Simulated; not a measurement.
**NbMoS4: single-point calculation**

System: NbMoS4 (6 atoms in the cell).
Method: DFT PBEsol, scalar-relativistic, plane waves, PAW, no spin polarisation.

The structure derives from a Materials Project entry. Figures and captions count atoms from 1; the log counts them from 0 in places.

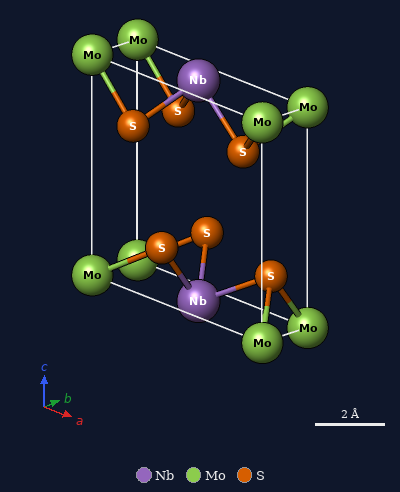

Figure 1. The structure as given in the input (ball-and-stick view of the cell of the calculation, seen slightly off an axis). An atom can appear more than once, as a periodic image.

## The input
```yaml
crystal:
  lattice:
    - [5.7030694286, 0.0, 0.0]
    - [0.0, 3.28607481, 0.0]
    - [-1.9242712849, 0.0, 6.2479629849]
  atoms:
    - { symbol: Nb, position: [0.49463816, 0.5, 0.9990678] }
    - { symbol: Mo, position: [0.00357954, 0.0, 0.99925495] }
    - { symbol: S, position: [0.41183302, 0.0, 0.24900423] }
    - { symbol: S, position: [0.92128208, 0.5, 0.24256371] }
    - { symbol: S, position: [0.75731774, 0.5, 0.75621688] }
    - { symbol: S, position: [0.24334746, 0.0, 0.74989143] }
basis:
  ecutwfc: 420
  fft_grid_basis: typed
kpoints:
  mp_grid: { grid: [6, 8, 4] }
hamiltonian:
  xc: pbesol
  pseudopotentials: { kind: paw }
scf:
  occupations: { method: gaussian, width: 0.05 }
output:
  forces: true
  stress: true
  eigenvalues: true
  bader: true
  write_density: true
  volumetric_format: npy
  elf: true
```

Run as:
```bash
dft run input.yaml --threads 2 --pin off --max-ram 4096MiB --backend cpu --events-out ev --progress --plain --runs-dir out
```

## The program's output
```
Engine: dft, x86_64-unknown-linux-gnu
Pseudopotentials: kind: paw
Pseudopotential: Nb, paw, valence charge 13, recommended cutoff 420 eV (normal), Nb.paw
Pseudopotential: Mo, paw, valence charge 14, recommended cutoff 420 eV (normal), Mo.paw
Pseudopotential: S, paw, valence charge 6, recommended cutoff 420 eV (normal), S.paw
Functional definition: PBEsol
  exchange = pbesol_x
  correlation = pbesol_c
Crystal: 6 atoms, lattice volume = 117.091 Å³
Basis set: ecut = 420 eV, 2287 PW (Γ), exchange–correlation on 80×48×90 points (8 copies of the dense FFT grid, shifted against one another)
Bands: 32, of which v1, the nominal top of the filled ones, is band 26 counted from 1 (25 counted from 0)
Symmetry: 2 space group operations
Space group: Pm (ITA 6), of the structure as read, at distance tolerance 4.9e-5 Å
k-points: 70 of 192 (time reversal used)
Non-local potential: Nb, projectors of the file, l = 0: 3, l = 1: 2, l = 2: 2, l = 3: 1
Non-local potential: Mo, projectors of the file, l = 0: 3, l = 1: 2, l = 2: 2, l = 3: 1
Non-local potential: S, projectors of the file, l = 0: 2, l = 1: 2, l = 2: 2
PAW form: soft (Blöchl's): semilocal exchange-correlation on the pseudo side does not see the compensation charge
PAW frozen core: Nb, regenerated for the run's functional, and the local potential with it (the file was generated under x = pbe(κ = 0.804, μ = 0.2195149727645171), c = pbe(β = 0.06672455060314922))
PAW frozen core: Mo, regenerated for the run's functional, and the local potential with it (the file was generated under x = pbe(κ = 0.804, μ = 0.2195149727645171), c = pbe(β = 0.06672455060314922))
PAW frozen core: S, regenerated for the run's functional, and the local potential with it (the file was generated under x = pbe(κ = 0.804, μ = 0.2195149727645171), c = pbe(β = 0.06672455060314922))
PAW one-centre angular grid: Nb, 590 points (default); XC on 64 Gauss nodes
PAW one-centre angular grid: Mo, 590 points (default); XC on 64 Gauss nodes
PAW one-centre angular grid: S, 110 points (default); XC on 64 Gauss nodes
Initial density: superposition of atomic densities (neutral atoms: chi_scale 0, normalization atom), corrected by the library's trained network
Initial wavefunctions: pseudopotential atomic-orbital guess
Functional: x = pbesol(κ = 0.804, μ = 0.12345679012345678), c = pbesol(β = 0.046)
SCF iter   1: F=—  HF=-12938.652269 eV  |F-HF|=—  |Δ(HF+E_count)|=         —  Δρ=7.68e-3  dr2=9.92e-2  ethr=1.77e-3  ⟨swp⟩=6.6  Hψ=9722  notcnv=0
preconditioner: auto → LDOS  [metal: Δε(μ)=0.005 eV  Ē_g=7.635 eV  σ=0.050 eV  W_gap=0.05  n_scr=30 (ndim 8)  ℏωp=20.3 eV  f_vac=0.026  D(μ)=3.49/eV (n_scr^D=30)  β→1.0]
SCF iter   2: F=—  HF=-12938.648815 eV  |F-HF|=—  |Δ(HF+E_count)|=   3.45e-3  Δρ=3.14e-3  dr2=1.19e-2  ethr=1.95e-4  ⟨swp⟩=2.2  Hψ=4148  notcnv=0  defer=123
SCF iter   3: F=—  HF=-12938.646427 eV  |F-HF|=—  |Δ(HF+E_count)|=   2.39e-3  Δρ=1.35e-3  dr2=5.33e-3  ethr=2.32e-5  ⟨swp⟩=2.0  Hψ=3930  notcnv=0  defer=123
SCF iter   4: F=—  HF=-12938.645813 eV  |F-HF|=—  |Δ(HF+E_count)|=   6.14e-4  Δρ=7.01e-4  dr2=1.32e-3  ethr=1.05e-5  ⟨swp⟩=2.2  Hψ=3054  notcnv=0  defer=123
SCF iter   5: F=—  HF=-12938.645648 eV  |F-HF|=—  |Δ(HF+E_count)|=   1.65e-4  Δρ=2.17e-4  dr2=1.10e-4  ethr=2.59e-6  ⟨swp⟩=2.2  Hψ=2554  notcnv=0  defer=123
SCF iter   6: F=—  HF=-12938.645631 eV  |F-HF|=—  |Δ(HF+E_count)|=   1.71e-5  Δρ=6.77e-5  dr2=1.24e-5  ethr=2.16e-7  ⟨swp⟩=2.0  Hψ=3021  notcnv=0  defer=123
SCF iter   7: F=—  HF=-12938.645682 eV  |F-HF|=—  |Δ(HF+E_count)|=   5.18e-5  Δρ=1.82e-5  dr2=2.19e-7  ethr=2.43e-8  ⟨swp⟩=1.9  Hψ=2556  notcnv=0  defer=123
SCF iter   8: F=-12938.645682 eV  HF=-12938.645682 eV  |F-HF|=1.06e-8  |Δ(HF+E_count)|=   6.62e-8  Δρ=6.42e-6  dr2=3.78e-8  ethr=1.96e-10  ⟨swp⟩=9.4  Hψ=9858  notcnv=0
SCF 1 converged in 8 iterations: F = -12938.645682 eV  dr2 = 3.78e-8
  greatest PAW one-centre occupation: 0.999 electrons in one spin orbital (limit 2), on the Mo atom at site 1 (counted from 0), in its partial waves of l = 0
SCF converged after 8 iterations
Free energy (F): -12938.645682 eV
Harris-Foulkes:  -12938.645682 eV  (|F-HF|=1.06e-8)
Internal energy: -12938.641190 eV  (E = F + TS)
E sigma→0 (E₀):  -12938.643436 eV
Entropy (-TS):   -0.004492 eV (-0.749 meV/atom)
Fermi energy:    8.850831 eV
--- Per-component energies (eV) ---
  E_band       = -347.223309
  E_kinetic    = 1260.188298
  E_local      = -3764.766978  (includes V_loc(G=0)·N_el)
  E_nonlocal   = 378.370666
  E_hartree    = 1420.613205
  E_xc         = -740.991007
  E_vxc        = -789.941112  (∫ρ·V_xc dr)
  E_paw        = -8497.188554  (= ΣΔE_a)
  E_vpaw       = -272.306834  (= ΣTr[D̂ρ^β])
  E_aug_tail   = 0.000049  (compensation charges beyond the density's cutoff)
  E_ewald      = -2995.512675
  E_core_change = 0.645805  (= ΣΔE_core)
  E_smearing   = -0.004492  (= −TS)
  E_closure    = -0.000000  (closes the sum)
  Σ components = -12938.645682   (vs F -12938.645682, Δ=0.00e0)
--- Forces (eV/Å), atoms counted from 1 ---
  atom   1  Nb     0.07096693    -0.00000000    -0.00759005
  atom   2  Mo    -0.05772694    -0.00000000     0.00466457
  atom   3  S      0.03917619    -0.00000000    -0.20712298
  atom   4  S     -0.04565995    -0.00000000    -0.16567325
  atom   5  S     -0.04875440    -0.00000000     0.16485664
  atom   6  S      0.04204776    -0.00000000     0.21084326
  max |Σ_I F_I| component: 4.96e-5 eV/Å
--- Stress (GPa, compression-positive) ---
       -4.747410       0.000000      -0.024517
        0.000000      -4.646217      -0.000000
       -0.024517      -0.000000      -2.475769
  P = ⅓ Tr σ = -3.9565 GPa (-39.565 kbar)
--- Band table (eV; the first three rows and the last of 70) ---
  k-point 0: bands = ["-52.0248", "-45.7943", "-26.1840", "-26.1470", "-26.0653", "-21.9506", "-21.9433", "-21.8125", "-4.9912", "-3.3570", "-3.2313", "-3.0263", "3.1088", "3.4835", "4.3575", "5.1764", "5.8063", "6.2799", "6.3183", "6.9667", "7.4141", "7.5009", "7.6908", "8.5032", "8.5545", "9.1174", "11.2330", "11.5197", "11.6167", "11.6411", "12.1983", "12.3052"]
  k-point 1: bands = ["-52.0248", "-45.7943", "-26.1840", "-26.1470", "-26.0653", "-21.9506", "-21.9433", "-21.8125", "-4.9029", "-3.5185", "-3.2726", "-2.9760", "3.4097", "3.4964", "4.4402", "5.0225", "5.7724", "6.2722", "6.3032", "7.1411", "7.3989", "7.4264", "7.6154", "7.7689", "8.5097", "9.7342", "11.2335", "11.5625", "11.6267", "11.6469", "12.1606", "12.2590"]
  k-point 2: bands = ["-52.0248", "-45.7943", "-26.1840", "-26.1470", "-26.0653", "-21.9506", "-21.9434", "-21.8125", "-4.7931", "-3.6965", "-3.3047", "-2.9362", "3.3591", "3.9905", "4.4981", "4.9131", "5.7405", "6.2646", "6.2917", "6.5590", "7.2742", "7.4396", "7.7538", "7.8453", "8.4458", "9.9701", "11.2341", "11.5807", "11.6228", "11.6823", "12.1200", "12.2022"]
  k-point 69: bands = ["-52.0123", "-45.7724", "-26.2587", "-26.1597", "-26.1195", "-22.1166", "-21.9112", "-21.9023", "-3.3154", "-3.1482", "-3.0462", "-3.0209", "3.4407", "3.5181", "4.3173", "4.3999", "5.1870", "5.2135", "5.7409", "6.0049", "7.0465", "7.1511", "7.6515", "7.6590", "8.4605", "8.6045", "10.8447", "11.5942", "11.7731", "12.2654", "12.5098", "12.7966"]
--- Bader charges: 6 sites ---
  site symbol  charge [e]  shift [e]
     0     Nb      1.6029     0.0017
     1     Mo      1.2111     0.0019
     2      S     -0.7346     0.0009
     3      S     -0.6731     0.0009
     4      S     -0.6747     0.0009
     5      S     -0.7316     0.0009
  estimated error of the sums over rays = 5.1e-4 e
```

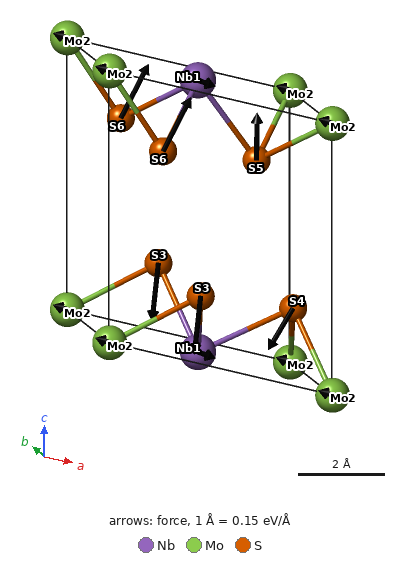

Figure 2. Forces on the atoms as black arrows (ball-and-stick view of the cell of the calculation, seen slightly off an axis; atoms are numbered from 1 in the order of the input). The largest act on S3, S6 (0.21 eV/Å); S4, S5 (0.17 eV/Å); Nb1 (0.07 eV/Å). The geometry is not a stationary point of this energy.

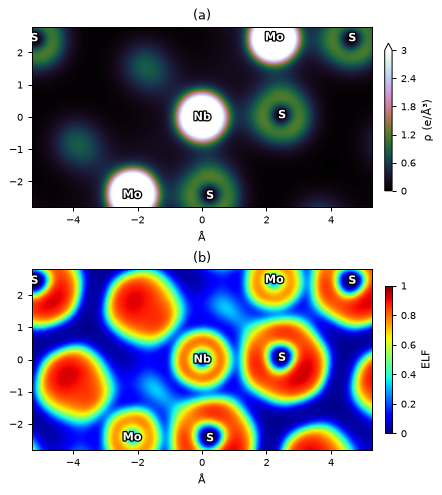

Figure 3. (a) valence pseudo-density; (b) ELF on the (111) plane of the conventional cell. Mo–S (2.42 Å): ρ at the midpoint is about 0.59 e/Å³; the ELF is about 0.45 at the midpoint. Nb–S (2.46 Å): ρ is about 0.55 e/Å³ halfway; the ELF is about 0.45 at the midpoint. Away from the nuclei the density in this plane falls to 0.02 e/Å³ at its lowest. The strong features right at Nb and Mo lie inside the PAW spheres (semicore, d or f shells) and say nothing about bonding. Core electrons are frozen (PAW), so the fields are smoothed inside the atomic spheres.

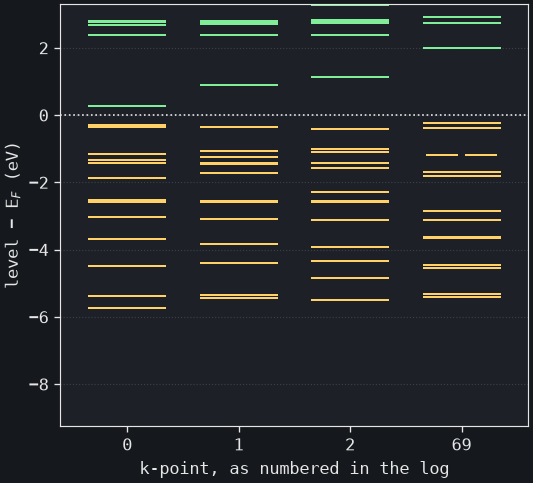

Figure 4. Kohn–Sham levels near the Fermi level (dotted) at the few k-points that the log prints; levels within 0.02 eV of each other stand side by side. The system is metallic on the full mesh.

## Key numbers

| quantity | value |
| --- | --- |
| outcome | converged |
| space group (tolerance 0.01 Å) | Pm (6) |
| electrons treated | 51 |
| free energy | −12938.6457 eV |
| Fermi energy | 8.851 eV |
| gap on the k-point mesh | none (metallic) |
| pressure | −3.96 GPa |
| largest force (length of the vector) | 0.215 eV/Å |
| hardware | 2 threads of Intel Xeon @ 2.50GHz (Skylake/Cascade Lake), 189 GiB of memory available, shared host |
| wall time | 85 s (CPU time 2.8 min) |
| peak memory | 0.53 GiB |

## Remarks

The cell holds an odd number of electrons but the run has no spin polarisation, so a band is left half filled.
